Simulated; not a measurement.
**What other settings do to the phonons of Al (Fm-3m, 1 atom in the cell)**

Which inputs matter for the phonons of Al (Fm-3m, 1 atom in the cell), and which break the run?

Method: DFT LDA, scalar-relativistic, plane waves, norm-conserving pseudopotentials.

## (1) Set-up

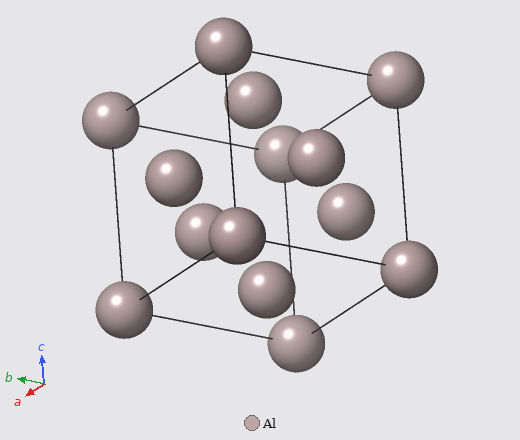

The cell as given, from a free direction (aluminium light grey). This picture shows the conventional cell, with its axes. Some periodic images of atoms are drawn too.

Structure file:

```cif
data_structure
_symmetry_space_group_name_H-M 'Fm-3m'
_symmetry_Int_Tables_number 225
_cell_length_a 3.9787
_cell_length_b 3.9787
_cell_length_c 3.9787
_cell_angle_alpha 90.000
_cell_angle_beta 90.000
_cell_angle_gamma 90.000
_cell_volume 62.98
loop_
_atom_site_label
_atom_site_type_symbol
_atom_site_symmetry_multiplicity
_atom_site_Wyckoff_symbol
_atom_site_fract_x
_atom_site_fract_y
_atom_site_fract_z
_atom_site_occupancy
Al1 Al 4 a 0.00000 0.00000 0.00000 1
```

## (2) Phonons on a q mesh

The cell comes from relaxations at this level that are not shown. Stability and thermal properties need the whole zone. Linear response on a 4×4×4 q mesh gives force constants as far as a supercell of that size would.

Input file input.yaml:

```yaml
crystal:
  lattice:
    - [0.0, 1.9893351911, 1.9893351911]
    - [1.9893351911, 0.0, 1.9893351911]
    - [1.9893351911, 1.9893351911, 0.0]
  atoms:
    - { symbol: Al, position: [0.0, 0.0, 0.0] }
kpoints:
  mp_grid: { grid: [16, 16, 16] }
hamiltonian:
  xc: lda
  pseudopotentials: { kind: nc }
scf:
  occupations: { method: methfessel_paxton, width: 0.15 }
output:
  eigenvalues: true
phonons:
  method: dfpt
  qmesh: [4, 4, 4]
  temperatures: { t_max: 1000, t_step: 50 }
  qpath:
    path:
      - [[0.0, 0.0, 0.0], [0.5, 0.0, 0.5], [0.625, 0.25, 0.625]]
      - [[0.375, 0.375, 0.75], [0.0, 0.0, 0.0], [0.5, 0.5, 0.5], [0.5, 0.25, 0.75], [0.5, 0.0, 0.5]]
    npoints: 10
```

Run with:

```bash
> dft run input.yaml --threads 4 --pin off --max-ram 7168MiB --backend cpu --events-out ev --progress --plain --runs-dir out
```

Log:

```text
Engine: dft, aarch64-unknown-linux-gnu
Pseudopotentials: kind: nc
Pseudopotential: Al, nc, valence charge 3, recommended cutoff 598.650497 eV (normal), Al.nc.paw (PseudoDojo's, or run here from an input of PseudoDojo's: the run reads no file of this project's for it)
Functional definition: SPW92
  exchange = slater_x
  correlation = pw_c
Crystal: 1 atoms, lattice volume = 15.745 Å³
Basis set: ecut = 598.650497 eV, 531 PW (Γ), exchange–correlation on 48×48×48 points (8 copies of the dense FFT grid, shifted against one another)
Bands: 6, of which v1, the nominal top of the filled ones, is band 2 counted from 1 (1 counted from 0)
Symmetry: 48 space group operations
k-points: 145 of 4096
Non-local potential: Al, projectors of the file, l = 0: 2, l = 1: 2, l = 2: 2
Initial density: superposition of atomic densities (chi_scale 0.1, normalization cell)
Initial wavefunctions: pseudopotential atomic-orbital guess
Functional: x = slater, c = lda
SCF iter   1: F=—  HF=-64.336313 eV  |F-HF|=—  |Δ(HF+E_count)|=         —  Δρ=2.22e-2  dr2=7.41e-2  ethr=3.10e-3  ⟨swp⟩=5.5  Hψ=8364  notcnv=0
preconditioner: auto → none  [insulator: Δε(μ)=0.101 eV  Ē_g=13.576 eV  σ=0.150 eV  W_gap=0.53  n_scr=0 (ndim 8)  ℏωp=16.2 eV  f_vac=0.000  D(μ)=0.24/eV (n_scr^D=0)  ε∞_Penn≈2.4]
SCF iter   2: F=—  HF=-64.315940 eV  |F-HF|=—  |Δ(HF+E_count)|=   2.04e-2  S|Δr|=    0.00e0  Δρ=1.04e-2  dr2=1.62e-2  ethr=2.47e-3  ⟨swp⟩=1.0  Hψ=2030  notcnv=0
SCF iter   3: F=—  HF=-64.310398 eV  |F-HF|=—  |Δ(HF+E_count)|=   5.54e-3  S|Δr|=    0.00e0  Δρ=2.16e-4  dr2=7.13e-6  ethr=5.40e-4  ⟨swp⟩=1.0  Hψ=805  notcnv=0
SCF iter   4: F=—  HF=-64.310411 eV  |F-HF|=—  |Δ(HF+E_count)|=   1.34e-5  S|Δr|=    0.00e0  Δρ=2.42e-5  dr2=3.04e-8  ethr=2.38e-7  ⟨swp⟩=2.6  Hψ=1148  notcnv=0
SCF iter   5: F=—  HF=-64.310412 eV  |F-HF|=—  |Δ(HF+E_count)|=   4.81e-7  S|Δr|=    0.00e0  Δρ=4.86e-6  dr2=9.95e-10  ethr=1.01e-9  ⟨swp⟩=1.6  Hψ=897  notcnv=0  defer=2
SCF iter   6: F=-64.310412 eV  HF=-64.310412 eV  |F-HF|=1.42e-13  |Δ(HF+E_count)|=  5.78e-10  S|Δr|=    0.00e0  Δρ=8.41e-8  dr2=9.63e-13  ethr=1.00e-12  ⟨swp⟩=7.6  Hψ=5306  notcnv=0
SCF 1 converged in 6 iterations: F = -64.310412 eV  dr2 = 9.63e-13
NSCF: frozen V_eff on 145 k-points
WARN: eigensolver did not converge in 10 slots of this pass, the one above among them; of largest residual over every band (k=63): 1 band(s) unlocked (lowest unlocked band 5, counted from 0; max residual 1.34e-2 eV among the unlocked bands, 1.34e-2 eV over every band); of lowest unlocked band (k=1): band 5
NSCF: frozen V_eff on 349 k-points
DFPT response loops at q = (0, 0, 0) (fractional): preconditioner auto → Kerker (q_TF=auto, 2.070 Å⁻¹) (partly filled bands, converged f_vac=0.000); β = 1.00, the filter's whole step (`scf.mixing.beta` (0.50) is not read by the response loops under this deck's `scf.mixing.preconditioner`; to damp them name `kerker` or `kerker_dos`, under which they read `scf.mixing.beta`, and type it under 1.00, their step now; both keys bind the ground state too); Broyden in place of MSR1
NSCF: frozen V_eff on 4352 k-points
DFPT response loops at q = (0, 0, 0.25) (fractional): mixed as the last ones told, above
NSCF: frozen V_eff on 2196 k-points
DFPT response loops at q = (0, 0, -0.5) (fractional): mixed as the last ones told, above
NSCF: frozen V_eff on 2320 k-points
DFPT response loops at q = (0, 0.25, 0.25) (fractional): mixed as the last ones told, above
NSCF: frozen V_eff on 8192 k-points
DFPT response loops at q = (0, 0.25, -0.5) (fractional): mixed as the last ones told, above
NSCF: frozen V_eff on 4352 k-points
DFPT response loops at q = (0, 0.25, -0.25) (fractional): mixed as the last ones told, above
NSCF: frozen V_eff on 1242 k-points
DFPT response loops at q = (0, -0.5, -0.5) (fractional): mixed as the last ones told, above
NSCF: frozen V_eff on 2320 k-points
DFPT response loops at q = (0.25, -0.5, -0.25) (fractional): mixed as the last ones told, above
SCF converged after 6 iterations
Stability not checked: this state was not tested for a lower state beside it, because cold or Methfessel-Paxton smearing, or corrected tetrahedra, fill the levels in a way that the test cannot read (fill_not_monotonic; see scf.lower_state_search)
Free energy (F): -64.310412 eV
Harris-Foulkes:  -64.310412 eV  (|F-HF|=1.42e-13)
Internal energy: -64.311014 eV  (E = F + TS)
E sigma→0 (E₀):  -64.310562 eV
Entropy (-TS):   0.000602 eV (0.602 meV/atom)
Fermi energy:    8.233626 eV
--- Per-component energies (eV) ---
  E_band       = 10.972540
  E_kinetic    = 24.052152
  E_local      = 5.148478  (includes V_loc(G=0)·N_el)
  E_nonlocal   = 11.658782
  E_hartree    = 0.101136
  E_xc         = -30.600449
  E_vxc        = -30.089144  (∫ρ·V_xc dr)
  E_ewald      = -74.671114
  E_smearing   = 0.000602  (= −TS)
  E_closure    = 0.000000  (closes the sum)
  Σ components = -64.310412   (vs F -64.310412, Δ=0.00e0)
--- Band table (eV; the first three rows and the last of 145) ---
  k-point 0: bands = ["-3.2307", "21.0349", "21.0349", "21.0349", "22.6622", "22.6622"]
  k-point 1: bands = ["-3.1214", "19.2546", "20.6758", "20.6758", "23.1880", "23.1880"]
  k-point 2: bands = ["-2.7942", "16.6982", "20.1126", "20.1126", "23.3086", "24.1880"]
  k-point 144: bands = ["7.3147", "7.3147", "8.3349", "9.4433", "24.3637", "24.3637"]
--- Phonons (Γ-DFPT): 1 representative perturbation + reference (Σ response iterations 2) ---
  ASR residual: 2.701e-5 → 0.000e0 eV/Å²; symmetrization residual: 6.776e-21 eV/Å²
  ASR residual per site (eV/Å²): 2.70e-5
  Γ frequencies (cm⁻¹): 0.00 0.00 0.00
--- Phonons (arbitrary-q DFPT): 8 irreducible q on the 4×4×4 mesh ---
  q = [0.0000, 0.0000, 0.0000] (star 1, of the zone-centre solve; hermiticity 4.56e-27, symmetrization 6.27e-16): 0.00 0.00 0.00
  q = [0.0000, 0.0000, 0.2500] (star 8, 1 solved perturbation on 2176 of 4096 k-point pairs; hermiticity 1.31e-15, symmetrization 1.09e-14, the responses' own estimated error 5.8e-5 eV/Å²): 115.47 115.47 236.50
  q = [0.0000, 0.0000, -0.5000] (star 4, 1 solved perturbation on 1098 of 4096 k-point pairs; hermiticity 2.28e-9, symmetrization 1.14e-9, the responses' own estimated error 8.6e-5 eV/Å²): 144.73 144.73 327.92
  q = [0.0000, 0.2500, 0.2500] (star 6, 2 solved perturbations in 1808 linear systems a pass and spin channel, the states on 1160 of 4096 k-point pairs; hermiticity 3.34e-15, symmetrization 2.39e-15, the responses' own estimated error 5.6e-5 eV/Å²): 144.22 144.22 252.25
  q = [0.0000, 0.2500, -0.5000] (star 24, 2 solved perturbations in 6272 linear systems a pass and spin channel, the states on 4096 of 4096 k-point pairs; hermiticity 1.26e-7, symmetrization 8.67e-10, the responses' own estimated error 1.0e-4 eV/Å²): 177.72 226.36 301.31
  q = [0.0000, 0.2500, -0.2500] (star 12, 2 solved perturbations in 3336 linear systems a pass and spin channel, the states on 2176 of 4096 k-point pairs; hermiticity 3.85e-16, symmetrization 6.52e-15, the responses' own estimated error 6.5e-5 eV/Å²): 160.01 222.89 280.47
  q = [0.0000, -0.5000, -0.5000] (star 3, 2 solved perturbations in 970 linear systems a pass and spin channel, the states on 621 of 4096 k-point pairs; hermiticity 7.47e-11, symmetrization 1.02e-10, the responses' own estimated error 1.2e-4 eV/Å²): 204.61 204.61 337.10
  q = [0.2500, -0.5000, -0.2500] (star 6, 2 solved perturbations in 1749 linear systems a pass and spin channel, the states on 1160 of 4096 k-point pairs; hermiticity 2.98e-9, symmetrization 1.49e-9, the responses' own estimated error 1.1e-4 eV/Å²): 223.82 277.26 277.26
  sum rule: each row above includes the acoustic sum rule's correction from the zone centre's row sums; it moved no ω² by more than (0.52 cm⁻¹)²
  mesh force constants: q→R imaginary residual 0.00e0; ASR residual 2.701e-5 → 0.000e0 eV/Å²; symmetrization residual 6.217e-15 eV/Å²
  interpolated dispersion: 62 rows × 3 modes
  density of states and harmonic sums: on the 28×28×28 q-mesh, interpolated from the force constants of a 4×4×4 supercell (no non-analytic term)
  largest difference from the sums on the solved wave vectors: F 9.31e-3 eV, S 1.33e-5 and C_V 4.03e-6 eV/K
  zero-point energy: 0.040143 eV/cell   skipped modes (ω ≤ 0): 3   left out of the sums: 4.56e-5 of the cell's modes: C_V's classical limit lies that fraction below 3 k_B per atom; for a crystal, a wire or a layer, F and S can be off by more, and a phonons.interpolated_qmesh denser along its periods is the remedy for the sampling
```

Elapsed: 66 s, on 4 threads of Arm Neoverse N1, shared host; peak memory 1.7 GiB; 3 min of CPU time.

This step gave:

```
volume per atom                                         : 15.75 Å³
gap on the k-mesh                                       : 0 eV
sum-rule residual before enforcement                    : 2.70e-5 eV/Å²
lowest frequency on the path                            : 0 cm⁻¹
highest frequency on the path or at a solved wavevector : 337.1 cm⁻¹
mean frequency                                          : 215.9 cm⁻¹
Debye temperature (second moment)                       : 418 K
logarithmic mean frequency                              : 205.5 cm⁻¹
lowest mode on the q mesh (acoustic modes at Γ apart)   : 115.5 cm⁻¹
zero-point energy per atom                              : 40.14 meV
heat capacity at 300 K                                  : 22.69 J/(mol atoms K)
vibrational entropy at 300 K                            : 26.48 J/(mol atoms K)
```

Frequencies (cm⁻¹) solved at each irreducible wavevector; negative means imaginary. Frequencies by wavevector, by row:

```csv
q in reciprocal lattice units,star,mode 1,mode 2,mode 3
0 0 0,1,0,0,0
0 0 0.25,8,115.5,115.5,236.5
0 0 -0.5,4,144.7,144.7,327.9
0 0.25 0.25,6,144.2,144.2,252.2
0 0.25 -0.5,24,177.7,226.4,301.3
0 0.25 -0.25,12,160,222.9,280.5
0 -0.5 -0.5,3,204.6,204.6,337.1
0.25 -0.5 -0.25,6,223.8,277.3,277.3
```

Symmetry leaves 8 wavevectors to solve. The lowest mode among them, the acoustic zeros apart, lies at q = (0, 0, 0.25) and is real, 115 cm⁻¹.

## (3) Test: response accuracy high

The change under test: response accuracy high. The key sets when the response loops end. Against the base run the input also has a 2×2×2 q mesh.

input.yaml, as its differences from that of step 2:

```diff
@@ -18,3 +18,3 @@
   method: dfpt
-  qmesh: [4, 4, 4]
+  qmesh: [2, 2, 2]
   temperatures: { t_max: 1000, t_step: 50 }
@@ -25 +25,2 @@
     npoints: 10
+  response_accuracy: high
```

Log:

```text
[...]
Crystal: 1 atoms, lattice volume = 15.745 Å³
Basis set: ecut = 598.650497 eV, 531 PW (Γ), exchange–correlation on 48×48×48 points (8 copies of the dense FFT grid, shifted against one another)
Bands: 6, of which v1, the nominal top of the filled ones, is band 2 counted from 1 (1 counted from 0)
Symmetry: 48 space group operations
k-points: 145 of 4096
[...]
SCF iter   1: F=—  HF=-64.336313 eV  |F-HF|=—  |Δ(HF+E_count)|=         —  Δρ=2.22e-2  dr2=7.41e-2  ethr=3.10e-3  ⟨swp⟩=5.5  Hψ=8364  notcnv=0
[...]
SCF iter   6: F=-64.310412 eV  HF=-64.310412 eV  |F-HF|=1.42e-13  |Δ(HF+E_count)|=  5.78e-10  S|Δr|=    0.00e0  Δρ=8.41e-8  dr2=9.63e-13  ethr=1.00e-12  ⟨swp⟩=7.6  Hψ=5306  notcnv=0
SCF 1 converged in 6 iterations: F = -64.310412 eV  dr2 = 9.63e-13
NSCF: frozen V_eff on 145 k-points
[...]
SCF converged after 6 iterations
[...]
Free energy (F): -64.310412 eV
[...]
Internal energy: -64.311014 eV  (E = F + TS)
E sigma→0 (E₀):  -64.310562 eV
Entropy (-TS):   0.000602 eV (0.602 meV/atom)
Fermi energy:    8.233626 eV
[...]
--- Band table (eV; the first three rows and the last of 145) ---
[...]
ASR residual: 2.657e-5 → 0.000e0 eV/Å²; symmetrization residual: 6.776e-21 eV/Å²
  ASR residual per site (eV/Å²): 2.66e-5
  Γ frequencies (cm⁻¹): 0.00 0.00 0.00
--- Phonons (arbitrary-q DFPT): 3 irreducible q on the 2×2×2 mesh ---
[...]
interpolated dispersion: 62 rows × 3 modes
[...]
```

It took 17 s on 4 threads; peak memory 0.65 GiB.

Numbers from this step:

```
sum-rule residual before enforcement                  : 2.66e-5 eV/Å²
mean frequency                                        : 212.3 cm⁻¹
lowest mode on the q mesh (acoustic modes at Γ apart) : 144.7 cm⁻¹
```

Frequencies (cm⁻¹) solved at each irreducible wavevector; negative means imaginary. Frequencies by wavevector, by row:

```csv
q in reciprocal lattice units,star,mode 1,mode 2,mode 3
0 0 0,1,0,0,0
0 0 -0.5,4,144.7,144.7,327.9
0 -0.5 -0.5,3,204.6,204.6,337.1
```

With response accuracy high the modes at the wavevectors that both meshes hold move by less than 0.1 cm⁻¹.

(Continued in part 2 of 2.)

[Logs are printed without paths, hosts, clocks, repeated set-up lines and the standing remarks that a program may print on its own settings, such as how far it seeks lower states.]

[Hosts, paths, dates, database ids (printed as entryN), source tags and the programs' standing remarks are cut or masked in the printed files.]
